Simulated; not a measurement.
**GeNH2 (quartet): CAM-B3LYP, wB97M-V over a scan of the distance Ge1–N2, cc-pVDZ**

How well do these functionals follow the top wave-function level for GeNH2 (quartet) over a scan of the distance Ge1–N2?

Method: cc-pVDZ, all electrons in the functionals; program: unnamed code, Gaussian basis.

To be run: CAM-B3LYP, wB97M-V, at 1.883 Å; 2.061 Å; 2.315 Å; 2.535 Å; 2.761 Å; 3.274 Å; 3.623 Å; 4.380 Å; 4.998 Å; 6.276 Å; 7.760 Å.

31 further runs of the same task are left out: 6 for a known fault of the program, 18 that didn't finish, 7 set aside as unsound or not needed.

### Step 1. The geometry

The geometry derives from a PBE0/def2-TZVP stationary point (not a proven minimum). One bond is set to the value named and the two fragments are kept rigid. No spin-orbit coupling is included. The filled d shell of Ge may be among the frozen orbitals whatever the setting's name suggests; the logs give the count.

4 atoms, charge 0, spin multiplicity 4.

Atoms are counted from 1 here; the program's logs count them from 0.

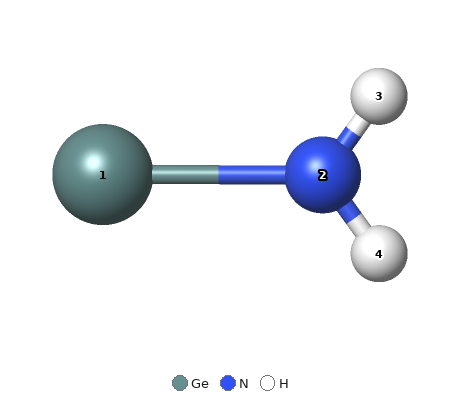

The geometry (germanium teal, nitrogen blue, hydrogen white); atoms are numbered from 1 in the order of the file.

No dispersion term is added; wB97M-V holds VV10 nonlocal correlation.

The geometry shown and the zero of energy belong to the point 2.315 Å. The yardstick, UCCSDT(Q), and other wave-function levels (R restricted, U unrestricted, valence and pair active spaces) come from earlier runs.

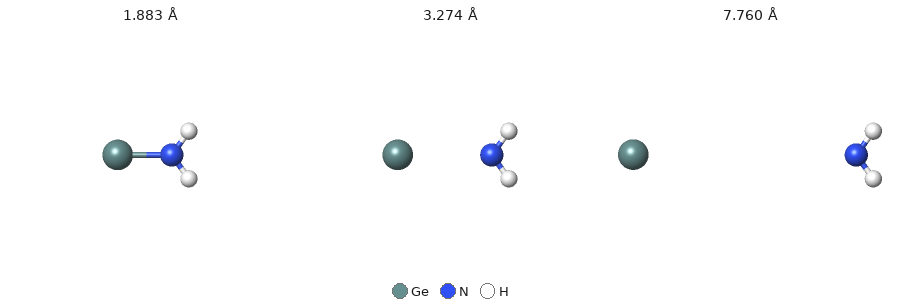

Three points of the scan; sticks are drawn by distance.

### Step 2. CAM-B3LYP, 1.883 Å

Input file in.yaml:

```yaml
crystal:
  periodic: [false, false, false]
  atoms:
    - {symbol: Ge, position_ang: [0.000000, 0.000000, 0.353788]}
    - {symbol: N, position_ang: [0.000000, 0.000000, -1.529212]}
    - {symbol: H, position_ang: [0.000000, 0.830871, -2.123128]}
    - {symbol: H, position_ang: [0.000000, -0.830871, -2.123128]}
basis:
  gaussian: {orbitals: cc-pVDZ}
magnetization: {spin_polarized: true, initial_magnetization: 3}
hamiltonian: {xc: {name: CAM-B3LYP}}
```

On the command line:

```sh
> dft run in.yaml --threads 1 --pin off --events-out ev --progress --plain --max-ram 2393MiB
```

Log (excerpt; [...] marks lines left out):

```text
Functional definition: CAM-B3LYP
  name "CAM-B3LYP"
  cite "Yanai, Tew & Handy, Chem. Phys. Lett. 393, 51 (2004) doi:10.1016/j.cplett.2004.06.011"
  cite "Iikura, Tsuneda, Yanai & Hirao, J. Chem. Phys. 115, 3540 (2001) doi:10.1063/1.1383587"
  cite "Becke, Phys. Rev. A 38, 3098 (1988) doi:10.1103/PhysRevA.38.3098"
  cite "Lee, Yang & Parr, Phys. Rev. B 37, 785 (1988) doi:10.1103/PhysRevB.37.785"
  cite "Vosko, Wilk & Nusair, Can. J. Phys. 58, 1200 (1980) doi:10.1139/p80-159"
[...]
  # Exact exchange under (alpha + beta erf(omega r))/r, Becke's under what is left of 1/r.
[...]
551 factors; integrals over basis functions are off by at most 1.4e-3 eV
153 factors; integrals over basis functions are off by at most 6.9e-6 eV
[...]
mean field -58037.93128493 eV, -2132.8546351986 hartree, gradient 3.5e-6 eV, S^2 3.759600; 2 other end points of the search recorded, 0 dependent functions left out
reference -58037.93136876 eV, -2132.8546382791 hartree; 22, 19 occupied and 29, 32 virtual orbitals, 551 factors
Total energy: -58037.93136876 eV, -2132.8546382791 hartree
```

Wall time 7 s (1 thread of Arm Neoverse V1, shared host).

From the report: ⟨S²⟩ of the determinant 3.760 (pure quartet: 3.75).

### Step 3. CAM-B3LYP, 2.061 Å

Input file in.yaml:

```yaml
crystal:
  periodic: [false, false, false]
  atoms:
    - {symbol: Ge, position_ang: [0.000000, 0.000000, 0.385955]}
    - {symbol: N, position_ang: [0.000000, 0.000000, -1.675045]}
    - {symbol: H, position_ang: [0.000000, 0.830871, -2.268961]}
    - {symbol: H, position_ang: [0.000000, -0.830871, -2.268961]}
basis:
  gaussian: {orbitals: cc-pVDZ}
magnetization: {spin_polarized: true, initial_magnetization: 3}
hamiltonian: {xc: {name: CAM-B3LYP}}
```

Launched as before.

Log (excerpt; [...] marks lines left out):

```text
Functional definition: CAM-B3LYP
  name "CAM-B3LYP"
  cite "Yanai, Tew & Handy, Chem. Phys. Lett. 393, 51 (2004) doi:10.1016/j.cplett.2004.06.011"
  cite "Iikura, Tsuneda, Yanai & Hirao, J. Chem. Phys. 115, 3540 (2001) doi:10.1063/1.1383587"
  cite "Becke, Phys. Rev. A 38, 3098 (1988) doi:10.1103/PhysRevA.38.3098"
  cite "Lee, Yang & Parr, Phys. Rev. B 37, 785 (1988) doi:10.1103/PhysRevB.37.785"
[...]
553 factors; integrals over basis functions are off by at most 1.1e-3 eV
154 factors; integrals over basis functions are off by at most 7.9e-6 eV
[...]
mean field -58038.50503179 eV, -2132.8757200067 hartree, gradient 1.1e-5 eV, S^2 3.758986; 1 other end points of the search recorded, 0 dependent functions left out
reference -58038.50511664 eV, -2132.8757231247 hartree; 22, 19 occupied and 29, 32 virtual orbitals, 553 factors
Total energy: -58038.50511664 eV, -2132.8757231247 hartree
```

Wall time 2.5 s (1 thread of Arm Neoverse V1, shared host).

From the report: ⟨S²⟩ of the determinant 3.759 (pure quartet: 3.75).

### Step 4. CAM-B3LYP, 2.315 Å

Input file in.yaml:

```yaml
crystal:
  periodic: [false, false, false]
  atoms:
    - {symbol: Ge, position_ang: [0.000000, 0.000000, 0.431903]}
    - {symbol: N, position_ang: [0.000000, 0.000000, -1.883353]}
    - {symbol: H, position_ang: [0.000000, 0.830871, -2.477269]}
    - {symbol: H, position_ang: [0.000000, -0.830871, -2.477269]}
basis:
  gaussian: {orbitals: cc-pVDZ}
magnetization: {spin_polarized: true, initial_magnetization: 3}
hamiltonian: {xc: {name: CAM-B3LYP}}
```

The command is unchanged.

Log (excerpt; [...] marks lines left out):

```text
Functional definition: CAM-B3LYP
  name "CAM-B3LYP"
  cite "Yanai, Tew & Handy, Chem. Phys. Lett. 393, 51 (2004) doi:10.1016/j.cplett.2004.06.011"
  cite "Iikura, Tsuneda, Yanai & Hirao, J. Chem. Phys. 115, 3540 (2001) doi:10.1063/1.1383587"
  cite "Becke, Phys. Rev. A 38, 3098 (1988) doi:10.1103/PhysRevA.38.3098"
  cite "Lee, Yang & Parr, Phys. Rev. B 37, 785 (1988) doi:10.1103/PhysRevB.37.785"
[...]
553 factors; integrals over basis functions are off by at most 1.2e-3 eV
154 factors; integrals over basis functions are off by at most 9.1e-6 eV
[...]
mean field -58038.72980052 eV, -2132.8839801051 hartree, gradient 1.9e-5 eV, S^2 3.757823; 0 other end points of the search recorded, 0 dependent functions left out
reference -58038.72988862 eV, -2132.8839833429 hartree; 22, 19 occupied and 29, 32 virtual orbitals, 553 factors
Total energy: -58038.72988862 eV, -2132.8839833429 hartree
```

It took 2.3 s on 1 thread of Arm Neoverse V1, shared host.

From the report: ⟨S²⟩ of the determinant 3.758 (pure quartet: 3.75).

### Step 5. CAM-B3LYP, 2.535 Å

Input file in.yaml:

```yaml
crystal:
  periodic: [false, false, false]
  atoms:
    - {symbol: Ge, position_ang: [0.000000, 0.000000, 0.471614]}
    - {symbol: N, position_ang: [0.000000, 0.000000, -2.063386]}
    - {symbol: H, position_ang: [0.000000, 0.830871, -2.657302]}
    - {symbol: H, position_ang: [0.000000, -0.830871, -2.657302]}
basis:
  gaussian: {orbitals: cc-pVDZ}
magnetization: {spin_polarized: true, initial_magnetization: 3}
hamiltonian: {xc: {name: CAM-B3LYP}}
```

Launched as before.

Log (excerpt; [...] marks lines left out):

```text
Functional definition: CAM-B3LYP
  name "CAM-B3LYP"
  cite "Yanai, Tew & Handy, Chem. Phys. Lett. 393, 51 (2004) doi:10.1016/j.cplett.2004.06.011"
  cite "Iikura, Tsuneda, Yanai & Hirao, J. Chem. Phys. 115, 3540 (2001) doi:10.1063/1.1383587"
  cite "Becke, Phys. Rev. A 38, 3098 (1988) doi:10.1103/PhysRevA.38.3098"
  cite "Lee, Yang & Parr, Phys. Rev. B 37, 785 (1988) doi:10.1103/PhysRevB.37.785"
[...]
553 factors; integrals over basis functions are off by at most 1.2e-3 eV
154 factors; integrals over basis functions are off by at most 9.8e-6 eV
[...]
mean field -58038.69165112 eV, -2132.8825781403 hartree, gradient 2.6e-5 eV, S^2 3.756978; 2 other end points of the search recorded, 0 dependent functions left out
reference -58038.69174176 eV, -2132.8825814715 hartree; 22, 19 occupied and 29, 32 virtual orbitals, 553 factors
Total energy: -58038.69174176 eV, -2132.8825814715 hartree
```

Run time: 2.5 s. Hardware: 1 thread of Arm Neoverse V1, shared host.

From the report: ⟨S²⟩ of the determinant 3.757 (pure quartet: 3.75).

From 2.315 Å: +0.9 kcal/mol.

### Step 6. CAM-B3LYP, 2.761 Å

Input file in.yaml:

```yaml
crystal:
  periodic: [false, false, false]
  atoms:
    - {symbol: Ge, position_ang: [0.000000, 0.000000, 0.512455]}
    - {symbol: N, position_ang: [0.000000, 0.000000, -2.248545]}
    - {symbol: H, position_ang: [0.000000, 0.830871, -2.842461]}
    - {symbol: H, position_ang: [0.000000, -0.830871, -2.842461]}
basis:
  gaussian: {orbitals: cc-pVDZ}
magnetization: {spin_polarized: true, initial_magnetization: 3}
hamiltonian: {xc: {name: CAM-B3LYP}}
```

The command is unchanged.

Log (excerpt; [...] marks lines left out):

```text
Functional definition: CAM-B3LYP
  name "CAM-B3LYP"
  cite "Yanai, Tew & Handy, Chem. Phys. Lett. 393, 51 (2004) doi:10.1016/j.cplett.2004.06.011"
  cite "Iikura, Tsuneda, Yanai & Hirao, J. Chem. Phys. 115, 3540 (2001) doi:10.1063/1.1383587"
  cite "Becke, Phys. Rev. A 38, 3098 (1988) doi:10.1103/PhysRevA.38.3098"
  cite "Lee, Yang & Parr, Phys. Rev. B 37, 785 (1988) doi:10.1103/PhysRevB.37.785"
[...]
553 factors; integrals over basis functions are off by at most 1.2e-3 eV
154 factors; integrals over basis functions are off by at most 1.0e-5 eV
[...]
mean field -58038.58253904 eV, -2132.8785683456 hartree, gradient 1.3e-5 eV, S^2 3.756405; 2 other end points of the search recorded, 0 dependent functions left out
reference -58038.58263180 eV, -2132.8785717545 hartree; 22, 19 occupied and 29, 32 virtual orbitals, 553 factors
Total energy: -58038.58263180 eV, -2132.8785717545 hartree
```

Wall time 2.6 s (1 thread of Arm Neoverse V1, shared host).

From the report: ⟨S²⟩ of the determinant 3.756 (pure quartet: 3.75).

From 2.315 Å: +3.4 kcal/mol.

### Step 7. CAM-B3LYP, 3.274 Å

Input file in.yaml:

```yaml
crystal:
  periodic: [false, false, false]
  atoms:
    - {symbol: Ge, position_ang: [0.000000, 0.000000, 2.752458]}
    - {symbol: N, position_ang: [0.000000, 0.000000, -0.521542]}
    - {symbol: H, position_ang: [0.000000, 0.830871, -1.115458]}
    - {symbol: H, position_ang: [0.000000, -0.830871, -1.115458]}
basis:
  gaussian: {orbitals: cc-pVDZ}
magnetization: {spin_polarized: true, initial_magnetization: 3}
hamiltonian: {xc: {name: CAM-B3LYP}}
```

Launched as before.

Log (excerpt; [...] marks lines left out):

```text
Functional definition: CAM-B3LYP
  name "CAM-B3LYP"
  cite "Yanai, Tew & Handy, Chem. Phys. Lett. 393, 51 (2004) doi:10.1016/j.cplett.2004.06.011"
  cite "Iikura, Tsuneda, Yanai & Hirao, J. Chem. Phys. 115, 3540 (2001) doi:10.1063/1.1383587"
  cite "Becke, Phys. Rev. A 38, 3098 (1988) doi:10.1103/PhysRevA.38.3098"
  cite "Lee, Yang & Parr, Phys. Rev. B 37, 785 (1988) doi:10.1103/PhysRevB.37.785"
[...]
553 factors; integrals over basis functions are off by at most 1.3e-3 eV
154 factors; integrals over basis functions are off by at most 1.0e-5 eV
[...]
mean field -58038.33213948 eV, -2132.8693663315 hartree, gradient 7.3e-6 eV, S^2 3.755794; 2 other end points of the search recorded, 0 dependent functions left out
reference -58038.33223632 eV, -2132.8693698902 hartree; 22, 19 occupied and 29, 32 virtual orbitals, 553 factors
Total energy: -58038.33223632 eV, -2132.8693698902 hartree
```

It took 3.6 s on 1 thread of Arm Neoverse V1, shared host.

From the report: ⟨S²⟩ of the determinant 3.756 (pure quartet: 3.75).

From 2.315 Å: +9.2 kcal/mol.

### Step 8. CAM-B3LYP, 3.623 Å

Input file in.yaml:

```yaml
crystal:
  periodic: [false, false, false]
  atoms:
    - {symbol: Ge, position_ang: [0.000000, 0.000000, 3.014208]}
    - {symbol: N, position_ang: [0.000000, 0.000000, -0.608792]}
    - {symbol: H, position_ang: [0.000000, 0.830871, -1.202708]}
    - {symbol: H, position_ang: [0.000000, -0.830871, -1.202708]}
basis:
  gaussian: {orbitals: cc-pVDZ}
magnetization: {spin_polarized: true, initial_magnetization: 3}
hamiltonian: {xc: {name: CAM-B3LYP}}
```

Launched as before.

Log (excerpt; [...] marks lines left out):

```text
Functional definition: CAM-B3LYP
  name "CAM-B3LYP"
  cite "Yanai, Tew & Handy, Chem. Phys. Lett. 393, 51 (2004) doi:10.1016/j.cplett.2004.06.011"
  cite "Iikura, Tsuneda, Yanai & Hirao, J. Chem. Phys. 115, 3540 (2001) doi:10.1063/1.1383587"
  cite "Becke, Phys. Rev. A 38, 3098 (1988) doi:10.1103/PhysRevA.38.3098"
  cite "Lee, Yang & Parr, Phys. Rev. B 37, 785 (1988) doi:10.1103/PhysRevB.37.785"
[...]
554 factors; integrals over basis functions are off by at most 1.3e-3 eV
154 factors; integrals over basis functions are off by at most 1.1e-5 eV
[...]
mean field -58038.21179569 eV, -2132.8649437786 hartree, gradient 1.2e-5 eV, S^2 3.755570; 2 other end points of the search recorded, 0 dependent functions left out
reference -58038.21189588 eV, -2132.8649474607 hartree; 22, 19 occupied and 29, 32 virtual orbitals, 554 factors
Total energy: -58038.21189588 eV, -2132.8649474607 hartree
```

Run time: 3.7 s. Hardware: 1 thread of Arm Neoverse V1, shared host.

From the report: ⟨S²⟩ of the determinant 3.756 (pure quartet: 3.75).

From 2.315 Å: +11.9 kcal/mol.

### Step 9. CAM-B3LYP, 4.380 Å

Input file in.yaml:

```yaml
crystal:
  periodic: [false, false, false]
  atoms:
    - {symbol: Ge, position_ang: [0.000000, 0.000000, 3.581958]}
    - {symbol: N, position_ang: [0.000000, 0.000000, -0.798042]}
    - {symbol: H, position_ang: [0.000000, 0.830871, -1.391958]}
    - {symbol: H, position_ang: [0.000000, -0.830871, -1.391958]}
basis:
  gaussian: {orbitals: cc-pVDZ}
magnetization: {spin_polarized: true, initial_magnetization: 3}
hamiltonian: {xc: {name: CAM-B3LYP}}
```

Launched as before.

Log (excerpt; [...] marks lines left out):

```text
Functional definition: CAM-B3LYP
  name "CAM-B3LYP"
  cite "Yanai, Tew & Handy, Chem. Phys. Lett. 393, 51 (2004) doi:10.1016/j.cplett.2004.06.011"
  cite "Iikura, Tsuneda, Yanai & Hirao, J. Chem. Phys. 115, 3540 (2001) doi:10.1063/1.1383587"
  cite "Becke, Phys. Rev. A 38, 3098 (1988) doi:10.1103/PhysRevA.38.3098"
  cite "Lee, Yang & Parr, Phys. Rev. B 37, 785 (1988) doi:10.1103/PhysRevB.37.785"
[...]
553 factors; integrals over basis functions are off by at most 1.3e-3 eV
154 factors; integrals over basis functions are off by at most 1.1e-5 eV
[...]
mean field -58038.06736188 eV, -2132.8596359342 hartree, gradient 1.5e-6 eV, S^2 3.755286; 2 other end points of the search recorded, 0 dependent functions left out
reference -58038.06747546 eV, -2132.8596401082 hartree; 22, 19 occupied and 29, 32 virtual orbitals, 553 factors
Total energy: -58038.06747546 eV, -2132.8596401082 hartree
```

Wall time 3.9 s (1 thread of Arm Neoverse V1, shared host).

From the report: ⟨S²⟩ of the determinant 3.755 (pure quartet: 3.75).

From 2.315 Å: +15.3 kcal/mol.

### Step 10. CAM-B3LYP, 4.998 Å

Input file in.yaml:

```yaml
crystal:
  periodic: [false, false, false]
  atoms:
    - {symbol: Ge, position_ang: [0.000000, 0.000000, 4.045458]}
    - {symbol: N, position_ang: [0.000000, 0.000000, -0.952542]}
    - {symbol: H, position_ang: [0.000000, 0.830871, -1.546458]}
    - {symbol: H, position_ang: [0.000000, -0.830871, -1.546458]}
basis:
  gaussian: {orbitals: cc-pVDZ}
magnetization: {spin_polarized: true, initial_magnetization: 3}
hamiltonian: {xc: {name: CAM-B3LYP}}
```

Launched as before.

Log (excerpt; [...] marks lines left out):

```text
Functional definition: CAM-B3LYP
  name "CAM-B3LYP"
  cite "Yanai, Tew & Handy, Chem. Phys. Lett. 393, 51 (2004) doi:10.1016/j.cplett.2004.06.011"
  cite "Iikura, Tsuneda, Yanai & Hirao, J. Chem. Phys. 115, 3540 (2001) doi:10.1063/1.1383587"
  cite "Becke, Phys. Rev. A 38, 3098 (1988) doi:10.1103/PhysRevA.38.3098"
  cite "Lee, Yang & Parr, Phys. Rev. B 37, 785 (1988) doi:10.1103/PhysRevB.37.785"
[...]
553 factors; integrals over basis functions are off by at most 1.3e-3 eV
154 factors; integrals over basis functions are off by at most 1.1e-5 eV
[...]
mean field -58038.02157660 eV, -2132.8579533561 hartree, gradient 4.7e-6 eV, S^2 3.755216; 4 other end points of the search recorded, 0 dependent functions left out
reference -58038.02169238 eV, -2132.8579576111 hartree; 22, 19 occupied and 29, 32 virtual orbitals, 553 factors
Total energy: -58038.02169238 eV, -2132.8579576111 hartree
```

It took 12 s on 1 thread of Arm Neoverse V1, shared host.

From the report: ⟨S²⟩ of the determinant 3.755 (pure quartet: 3.75).

From 2.315 Å: +16.3 kcal/mol.

### Step 11. CAM-B3LYP, 6.276 Å

Input file in.yaml:

```yaml
crystal:
  periodic: [false, false, false]
  atoms:
    - {symbol: Ge, position_ang: [0.000000, 0.000000, 5.003958]}
    - {symbol: N, position_ang: [0.000000, 0.000000, -1.272042]}
    - {symbol: H, position_ang: [0.000000, 0.830871, -1.865958]}
    - {symbol: H, position_ang: [0.000000, -0.830871, -1.865958]}
basis:
  gaussian: {orbitals: cc-pVDZ}
magnetization: {spin_polarized: true, initial_magnetization: 3}
hamiltonian: {xc: {name: CAM-B3LYP}}
```

Launched as before.

Log (excerpt; [...] marks lines left out):

```text
Functional definition: CAM-B3LYP
  name "CAM-B3LYP"
  cite "Yanai, Tew & Handy, Chem. Phys. Lett. 393, 51 (2004) doi:10.1016/j.cplett.2004.06.011"
  cite "Iikura, Tsuneda, Yanai & Hirao, J. Chem. Phys. 115, 3540 (2001) doi:10.1063/1.1383587"
  cite "Becke, Phys. Rev. A 38, 3098 (1988) doi:10.1103/PhysRevA.38.3098"
  cite "Lee, Yang & Parr, Phys. Rev. B 37, 785 (1988) doi:10.1103/PhysRevB.37.785"
[...]
553 factors; integrals over basis functions are off by at most 1.3e-3 eV
154 factors; integrals over basis functions are off by at most 1.1e-5 eV
[...]
mean field -58037.99639908 eV, -2132.8570280993 hartree, gradient 3.5e-6 eV, S^2 3.755204; 3 other end points of the search recorded, 0 dependent functions left out
reference -58037.99652828 eV, -2132.8570328474 hartree; 22, 19 occupied and 29, 32 virtual orbitals, 553 factors
Total energy: -58037.99652828 eV, -2132.8570328474 hartree
```

It took 7 s on 1 thread of Arm Neoverse V1, shared host.

From the report: ⟨S²⟩ of the determinant 3.755 (pure quartet: 3.75).

From 2.315 Å: +16.9 kcal/mol.

[end of part 1 of 3]
